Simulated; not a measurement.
SbAs

The calculation's input:

```
crystal:
  lattice:
    - [1.7932659031, 1.0353425519, 3.2939432841]
    - [-2.0919719718, 1.2078105767, 3.4158965945]
    - [8.6565e-06, -2.41560616, 3.4158965945]
  atoms:
    - { symbol: Sb, position: [0.5, 0.5, 0.5] }
    - { symbol: As, position: [0.0, 0.0, 0.0] }
basis:
  ecutwfc: 420
kpoints:
  mp_grid: { grid: [14, 14, 14] }
hamiltonian:
  xc: pbesol
scf:
  occupations: { method: gaussian, width: 0.15 }
output:
  forces: true
  stress: true
  eigenvalues: true
  write_density: true
  write_potential: true
  elf: true
  volumetric_format: npy
```

Run with:

```sh
dft run input.yaml --threads 1 --pin off --max-ram 2048MiB --backend cpu --events-out ev --progress --plain --runs-dir out
```

Below, planes, directions and counts refer to the conventional cell (a = 4.18 Å, b = 4.18 Å, c = 9.15 Å, α = 90.00°, β = 90.00°, γ = 120.00°).

Space group R-3m; changed on purpose from its base cell (equal engineering shear yz, xz and xy -0.0733, equal normal strain along x, y and z -0.0100); computed pressure about 2 GPa in this cell.

Theory: DFT PBEsol, scalar-relativistic, plane waves, PAW.

The density is the valence pseudo-density of a PAW calculation; it isn't the true density close to the nuclei.

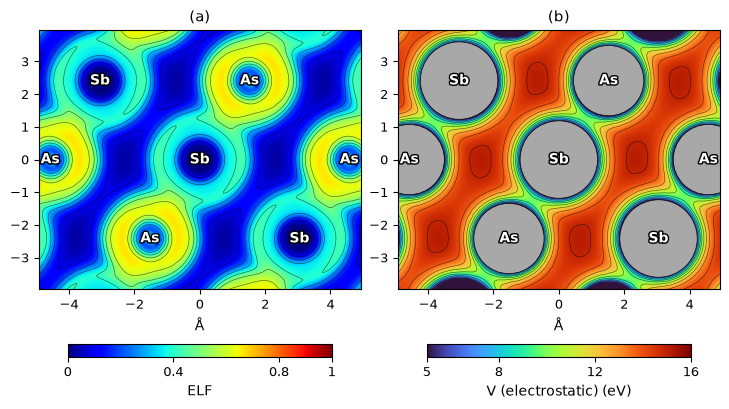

Figure 1. (a) electron localisation function; (b) electrostatic potential energy of an electron on the (110) plane of the conventional cell. Grey discs cover the atomic cores in the potential map.

### Describe what can be read from this map.

Atoms in the plane: Sb and As. Sb–As (2.86 Å): the ELF is about 0.55 at the midpoint. Outside the cores the potential energy rises away from the atoms and is highest about 2.2 Å from the nearest atoms; its zero is arbitrary.

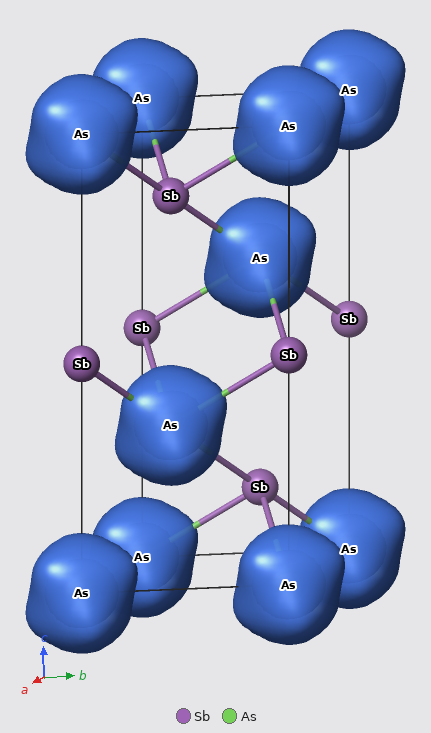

Figure 2. Isosurface of the ELF at 0.6 (blue), seen slightly off an axis. Only the valence region is drawn (cores and ρ < 0.01 e/Å³ removed). Sticks mark near contacts.

### Where are the electrons localised?

At this value the surface marks out three regions wrapped around As (the valence shell of each), counted in one cell of 6 atoms. Regions shared between cells count once.

### Does the calculation give a band gap?

It is metallic or semimetallic at this level of theory: no gap opens.

The PBEsol single point behind this (2 atoms in its input) took 21 s of wall time on one thread of Intel Xeon 6975P-C (Granite Rapids), with a peak memory of 0.79 GiB. The host was shared with other jobs. The program was a development build.
